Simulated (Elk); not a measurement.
## Magnetic state of GdCoC2 from several starts

Aim: find out whether GdCoC2 carries moments, and which collinear order costs least.

Method: PBE with U = 6.00 eV on Gd f; all-electron APW+lo, Dirac cores, scalar-relativistic bands, in Elk 11.2.3 (patched build).

**1. Starting point**

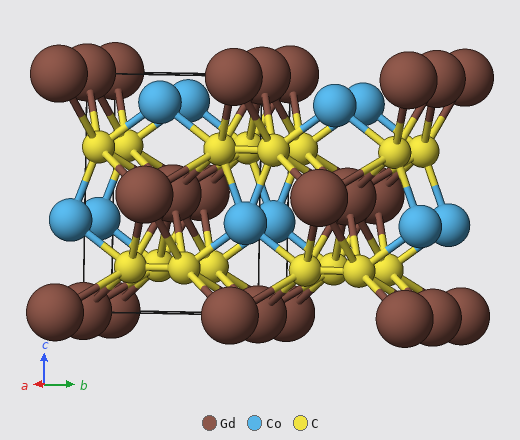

The starting structure, seen slightly off an axis (gadolinium brown, cobalt blue, carbon yellow). 2×2×1 cells are drawn. This picture shows the conventional cell, with its axes. Some periodic images of atoms are drawn too.

Structure file:

```cif
data_structure
_symmetry_space_group_name_H-M 'P 1'
_symmetry_Int_Tables_number 1
_cell_length_a 3.6430
_cell_length_b 3.7467
_cell_length_c 3.7467
_cell_angle_alpha 73.506
_cell_angle_beta 90.000
_cell_angle_gamma 90.000
_cell_volume 49.04
loop_
_atom_site_label
_atom_site_type_symbol
_atom_site_fract_x
_atom_site_fract_y
_atom_site_fract_z
_atom_site_occupancy
Gd1 Gd 0.00000 0.00388 0.00388 1
Co2 Co 0.50000 0.38828 0.38828 1
C3 C 0.50000 0.84969 0.54313 1
C4 C 0.50000 0.54313 0.84969 1
```

The cell comes from a database of computed structures and need not be the stable phase.

**2. Run 1 (ferro ++)**

The parallel start comes first: it fits the smallest cell, keeps the most symmetry and shows whether parallel moments form. A Hubbard term is added for the open shell, at a value in common use.

The last three numbers of an atom's line are a seed field in its sphere. It points against the wanted moment and shrinks by the factor reducebf each loop.

File elk.in:

```
tasks
  0

xctype
  20

rgkmax
  7.0

nempty
  8

swidth
  0.001837

reducebf
  0.6

epsengy
  1e-05

maxscl
  100

lmaxi
  3

lmaxo
  10

lmaxapw
  10

spinpol
  .true.

sppath
  './'

avec
  6.88425825024 0.00000000000 0.00000000000
  0.00000000000 4.23656085109 5.67286341541
  0.00000000000 -4.23656085109 5.67286341541

atoms
  3
  'Gd.in'
  1
  0.0000000000 0.0038847200 0.0038847200   0.000000 0.000000 -0.500000
  'Co.in'
  1
  0.5000000000 0.3882841200 0.3882841200   0.000000 0.000000 -0.200000
  'C.in'
  2
  0.5000000000 0.8496853800 0.5431332200   0.000000 0.000000 0.000000
  0.5000000000 0.5431332200 0.8496853800   0.000000 0.000000 0.000000

ngridk
  8 8 8

dft+u
  1 1
  1 3 0.220496 0.000000
```

Started as:

```sh
OMP_NUM_THREADS=16 elk
```

Numbers of over 12 decimals in the logs are rounded to 6 here.

The program printed:

```text
Warning(init1): few empty states an atom for a second variation :    8.000000000
 they are its basis, with spin, DFT+U, afieldc (12 by default), in Hartree-Fock and RDMFT; 30 and more for pressures
Warning(linengy): could not find 1 linearisation energies in s.c. loop 1
Warning(linengy): could not find 1 linearisation energies in s.c. loop 2
Warning(linengy): could not find 1 linearisation energies in s.c. loop 3
Warning(linengy): could not find 1 linearisation energies in s.c. loop 4
Warning(linengy): could not find 1 linearisation energies in s.c. loop 5
Warning(linengy): could not find 1 linearisation energies in s.c. loop 6
Warning(linengy): could not find 1 linearisation energies in s.c. loop 7
Warning(linengy): could not find 1 linearisation energies in s.c. loop 8
Warning(linengy): could not find 1 linearisation energies in s.c. loop 9
Warning(linengy): could not find 1 linearisation energies in s.c. loop 10
Warning(linengy): could not find 1 linearisation energies in s.c. loop 11
Warning(linengy): could not find 1 linearisation energies in s.c. loop 12
Warning(linengy): could not find 1 linearisation energies in s.c. loop 13
Warning(linengy): could not find 1 linearisation energies in s.c. loop 14
Warning(linengy): could not find 1 linearisation energies in s.c. loop 15
Warning(linengy): could not find 1 linearisation energies in s.c. loop 16
Warning(linengy): could not find 1 linearisation energies in s.c. loop 17
Warning(linengy): could not find 1 linearisation energies in s.c. loop 18
Warning(linengy): could not find 1 linearisation energies in s.c. loop 19
Warning(linengy): could not find 1 linearisation energies in s.c. loop 20
Warning(linengy): could not find 1 linearisation energies in s.c. loop 21
Warning(linengy): could not find 1 linearisation energies in s.c. loop 22
Warning(linengy): could not find 1 linearisation energies in s.c. loop 23
Warning(linengy): could not find 1 linearisation energies in s.c. loop 24
Warning(linengy): could not find 1 linearisation energies in s.c. loop 25
Warning(linengy): could not find 1 linearisation energies in s.c. loop 26
Warning(linengy): could not find 1 linearisation energies in s.c. loop 27
Warning(gndstate): core states of species 2 leak from the muffin-tin :   0.6307483878E-03
Warning(gndstate): core states of species 3 leak from the muffin-tin :   0.4206741881E-03

--- INFO.OUT ---
┌─────────────────────────┐
│ Elk code version 11.2.3 │
└─────────────────────────┘

All units are atomic (Hartree, Bohr, etc.)

┌─────────────────────────────────────────────────┐
│ Ground-state run starting from atomic densities │
└─────────────────────────────────────────────────┘

Lattice vectors :
   6.884258250       0.000000000       0.000000000
   0.000000000       4.236560851       5.672863415
   0.000000000      -4.236560851       5.672863415

Reciprocal lattice vectors :
  0.9126887863       0.000000000      -0.000000000
  -0.000000000      0.7415431441      0.5537931065
   0.000000000     -0.7415431441      0.5537931065

Unit cell volume      :    330.9046921
Brillouin zone volume :   0.7496122580

Muffin-tin inner radius fraction :   0.1000000000E-01

Nuclei treated as point charges

Species : 1 (Gd)
 parameters loaded from : Gd.in
 name : gadolinium
 nuclear charge    :   -64.00000000
 electronic charge :    64.00000000
 atomic mass :    286649.2145
 muffin-tin radius :    2.800000000
 number of radial points in muffin-tin :   1393
 inner part over the whole radius :   0.9992705866E-02
 number on inner part of muffin-tin    :    998
 approximate nuclear radius :   0.9600684756E-04
 number of mesh points to nuclear radius :    511
 atomic positions (lattice), magnetic fields (Cartesian) :
  1 :   0.00000000  0.00000000  0.00000000    0.00000000  0.00000000 -0.50000000

Species : 2 (Co)
 parameters loaded from : Co.in
 name : cobalt
 nuclear charge    :   -27.00000000
 electronic charge :    27.00000000
 atomic mass :    107428.6517
 muffin-tin radius :    2.356084014
 number of radial points in muffin-tin :    993
 inner part over the whole radius :   0.9895059014E-02
 number on inner part of muffin-tin    :    700
 approximate nuclear radius :   0.7243775530E-04
 number of mesh points to nuclear radius :    333
 atomic positions (lattice), magnetic fields (Cartesian) :
  1 :   0.50000000  0.38439940  0.38439940    0.00000000  0.00000000 -0.20000000

Species : 3 (C)
 parameters loaded from : C.in
 name : carbon
 nuclear charge    :   -6.000000000
 electronic charge :    6.000000000
 atomic mass :    21894.16674
 muffin-tin radius :    1.250419809
 number of radial points in muffin-tin :    593
 inner part over the whole radius :   0.9863276675E-02
 number on inner part of muffin-tin    :    401
 approximate nuclear radius :   0.4747601631E-04
 number of mesh points to nuclear radius :    170
 atomic positions (lattice), magnetic fields (Cartesian) :
  1 :   0.50000000  0.84580066  0.53924850    0.00000000  0.00000000  0.00000000
  2 :   0.50000000  0.53924850  0.84580066    0.00000000  0.00000000  0.00000000

Total number of atoms per unit cell :    4
Total muffin-tin volume :    163.1161825
 ratio of muffin-tin to unit cell volume :   0.4929400713

Spin treatment :
 spin-polarised
 global magnetic field (Cartesian) :    0.000000000       0.000000000       0.000000000
 collinear magnetisation in z-direction

Number of Bravais lattice symmetries :    8
Number of crystal symmetries         :    4
Crystal has no inversion symmetry
Complex Hermitian eigensolver will be used

k-point grid :      8     8     8
k-point offset :    0.000000000       0.000000000       0.000000000
k-point set is reduced with full crystal symmetry group
Total number of k-points :      180

Muffin-tin radius times maximum |G+k| :    7.000000000
 using average radius
Maximum |G+k| for APW functions       :    3.656821113
Maximum (1/2)|G+k|²                   :    6.686170328
Maximum |G| for potential and density :    12.00000000
Constant for pseudocharge density :    8
 order of it for each species :   15  15  11
 order of it for pair densities of each species (exact exchange by exxq0 0: 19) :   15  15   4
Radial integration step length :    1

G-vector grid sizes :     27    28    28
Number of G-vectors :     9655

Maximum angular momentum used for
 APW functions            :   10
 outer part of muffin-tin :   10
 inner part of muffin-tin :    3

Total nuclear charge    :   -103.0000000
Total core charge       :    62.00000000
Total valence charge    :    41.00000000
Total excess charge     :    0.000000000
Total electronic charge :    103.0000000

Effective Wigner radius, rₛ :   0.9153609134

Number of empty states         :     32
[...]
interstitial                :  -0.8764734053E-01
 muffin-tins
  species : 1 (Gd)
   atom 1                    :    6.868399895
  species : 2 (Co)
   atom 1                    :    1.450697626
  species : 3 (C)
   atom 1                    :  -0.4010758556E-01
   atom 2                    :  -0.4010758556E-01
 total in muffin-tins        :    8.238882350
 total moment                :    8.151235009

┌─────────────────┐
│ Loop number : 2 │
└─────────────────┘

Energies :
 Fermi                       :     0.217641
 sum of occupied eigenvalues :     -7791.2581146111
 electron kinetic            :      13775.713331332
 core electron kinetic       :      13423.556400355
 Coulomb                     :     -26218.030695123
 Coulomb potential           :     -21159.349630804
 nuclear-nuclear             :     -1273.8922217699
 electron-nuclear            :     -28755.444575393
 Hartree                     :      3811.3061020400
 Madelung                    :     -15638.355879721
 xc potential                :     -406.94947636830
 xc effective B-field        :    -0.720929
 external B-field            :      0.000000
 exchange                    :     -315.65463067604
 correlation                 :     -5.340557
 DFT+U                       :     0.766425
 electron entropic           :    -0.69846962534856E-03
 total energy                :     -12762.546824288
 (external B-field energy excluded from total)

Density of states at Fermi energy :    62.23075290
 (states/Hartree/unit cell)

Estimated indirect band gap :   0.3320546901E-03
 from k-point 120 to k-point 73
Estimated direct band gap   :   0.4444418166E-02
 at k-point 97

Charges :
 core                        :    62.00000000
 valence                     :    41.00000000
 interstitial                :    6.828958581
 muffin-tins (core leakage)
  species : 1 (Gd)
   atom 1                    :    61.68647320     (  0.1023898199E-04)
  species : 2 (Co)
   atom 1                    :    26.46102125     (  0.6410055574E-03)
  species : 3 (C)
   atom 1                    :    4.011773485     (  0.4216717592E-03)
   atom 2                    :    4.011773485     (  0.4216717592E-03)
 total in muffin-tins        :    96.17104142
 total calculated charge     :    102.9984506
 total charge                :    103.0000000
 error                       :   0.1549409837E-02

Moments :
 interstitial                :  -0.7845695248E-01
 muffin-tins
  species : 1 (Gd)
   atom 1                    :    6.954515457
  species : 2 (Co)
   atom 1                    :    1.413991663
  species : 3 (C)
   atom 1                    :  -0.4180857339E-01
   atom 2                    :  -0.4180857339E-01
 total in muffin-tins        :    8.284889973
 total moment                :    8.206433021

RMS change in Kohn-Sham potential (target) :    3.140347054     (  0.1000000000E-05)
Absolute change in total energy (target)   :    11.31352130     (  0.1000000000E-04)

[... loops 3 to 25 left out ...]

┌──────────────────┐
│ Loop number : 26 │
└──────────────────┘

Energies :
 Fermi                       :     0.363961
 sum of occupied eigenvalues :     -7779.7845353349
 electron kinetic            :      13790.652447708
 core electron kinetic       :      13432.489827294
 Coulomb                     :     -26220.736026070
 Coulomb potential           :     -21151.656298149
 nuclear-nuclear             :     -1273.8922217699
 electron-nuclear            :     -28768.731952116
 Hartree                     :      3821.8881478161
 Madelung                    :     -15644.907876996
 xc potential                :     -418.09334924322
 xc effective B-field        :    -0.687336
 external B-field            :      0.000000
 exchange                    :     -315.57748024292
 correlation                 :     -5.363232
 DFT+U                       :     0.771594
 electron entropic           :    -0.46309289641936E-03
 total energy                :     -12750.253159625
 (external B-field energy excluded from total)

Density of states at Fermi energy :    41.41744788
 (states/Hartree/unit cell)

Estimated indirect band gap :   0.1381620993E-03
 from k-point 35 to k-point 70
Estimated direct band gap   :   0.3081523428E-02
 at k-point 131

Charges :
 core                        :    62.00000000
 valence                     :    41.00000000
 interstitial                :    6.836833844
 muffin-tins (core leakage)
  species : 1 (Gd)
   atom 1                    :    62.17010143     (  0.9915330551E-05)
  species : 2 (Co)
   atom 1                    :    26.63856870     (  0.6307483571E-03)
  species : 3 (C)
   atom 1                    :    3.677248014     (  0.4206741911E-03)
   atom 2                    :    3.677248014     (  0.4206741911E-03)
 total in muffin-tins        :    96.16316616
 total calculated charge     :    102.9984789
 total charge                :    103.0000000
 error                       :   0.1521061066E-02

Moments :
 interstitial                :   0.9827729209E-01
 muffin-tins
  species : 1 (Gd)
   atom 1                    :    7.090973471
  species : 2 (Co)
   atom 1                    :  -0.1280174359
  species : 3 (C)
   atom 1                    :  -0.1367489177E-01
   atom 2                    :  -0.1367489177E-01
 total in muffin-tins        :    6.935606252
 total moment                :    7.033883544

RMS change in Kohn-Sham potential (target) :   0.1217988466E-06 (  0.1000000000E-05)
Absolute change in total energy (target)   :   0.5294332368E-05 (  0.1000000000E-04)

Convergence targets achieved

┌──────────────────┐
│ Loop number : 27 │
└──────────────────┘

Energies :
 Fermi                       :     0.363961
 sum of occupied eigenvalues :     -7779.7845316681
 electron kinetic            :      13790.652442780
 core electron kinetic       :      13432.489828047
 Coulomb                     :     -26220.736018207
 Coulomb potential           :     -21151.656301824
 nuclear-nuclear             :     -1273.8922217699
 electron-nuclear            :     -28768.731932622
 Hartree                     :      3821.8881361852
 Madelung                    :     -15644.907867295
 xc potential                :     -418.09333709666
 xc effective B-field        :    -0.687336
 external B-field            :      0.000000
 exchange                    :     -315.57747953389
 correlation                 :     -5.363232
 DFT+U                       :     0.771594
 electron entropic           :    -0.46309349583725E-03
 total energy                :     -12750.253155986
 (external B-field energy excluded from total)

Density of states at Fermi energy :    41.41750712
 (states/Hartree/unit cell)

Estimated indirect band gap :   0.1379405771E-03
 from k-point 15 to k-point 70
Estimated direct band gap   :   0.3081047758E-02
 at k-point 131

Charges :
 core                        :    62.00000000
 valence                     :    41.00000000
 interstitial                :    6.836834176
 muffin-tins (core leakage)
  species : 1 (Gd)
   atom 1                    :    62.17010153     (  0.9915331958E-05)
  species : 2 (Co)
   atom 1                    :    26.63856811     (  0.6307483878E-03)
  species : 3 (C)
   atom 1                    :    3.677248089     (  0.4206741881E-03)
   atom 2                    :    3.677248089     (  0.4206741881E-03)
 total in muffin-tins        :    96.16316582
 total calculated charge     :    102.9984789
 total charge                :    103.0000000
 error                       :   0.1521061077E-02

Moments :
 interstitial                :   0.9827555529E-01
 muffin-tins
  species : 1 (Gd)
   atom 1                    :    7.090972285
  species : 2 (Co)
   atom 1                    :  -0.1280098886
  species : 3 (C)
   atom 1                    :  -0.1367492930E-01
   atom 2                    :  -0.1367492930E-01
 total in muffin-tins        :    6.935612538
 total moment                :    7.033888093

┌──────────────────────────────┐
│ Self-consistent loop stopped │
└──────────────────────────────┘

Warning : core states of species 2 leak from the muffin-tin :   0.6307483878E-03

Warning : core states of species 3 leak from the muffin-tin :   0.4206741881E-03

Wrote STATE.OUT
```

The job ended after 16 min (16 threads of Arm Neoverse V1, shared host; peak memory 2.2 GiB).

Spin moment in the muffin-tin sphere by atom:

| atom | spin moment in the muffin-tin sphere (μB) |
| --- | --- |
| Gd1 | 7.09 |
| Co2 | -0.13 |
| C3 | -0.01 |
| C4 | -0.01 |

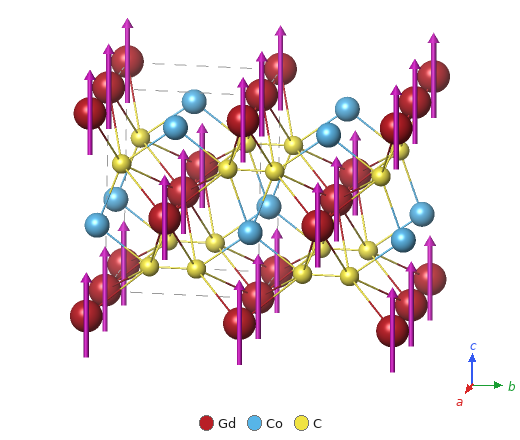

Spin moment in the muffin-tin sphere as arrows, the longest 7.09 μB. Up and down stand for the sign. Arrows give size and sign along the axis of quantisation, drawn up and down the page. 2×2×1 conventional cells are drawn. Some periodic images of atoms are drawn too.

Read from the output:

* density of states at the Fermi level: 1.522 states/eV/cell
* moment between the spheres: 0.09828 μB
* magnetization: 7.034 μB
* final state: ferromagnetic

The moments seeded on 1 Co atom fell under 0.15 μB.

After 27 cycles the largest moment stands at 7.09 μB.

(Part 1 of 2 ends here.)

[Logs and program files are shortened in this print: banners, set-up blocks, solver, clock and traceback lines can be left out without a mark of their own.]

[Logs are printed without paths, hosts, clocks, repeated set-up lines and the standing remarks that a program may print on its own settings, such as how far it seeks lower states.]

[Hosts, paths, dates, database ids (printed as entryN), source tags and the programs' standing remarks are cut or masked in the printed files.]

[Where a cell is said to come from a database of computed structures, the database is the Materials Project.]
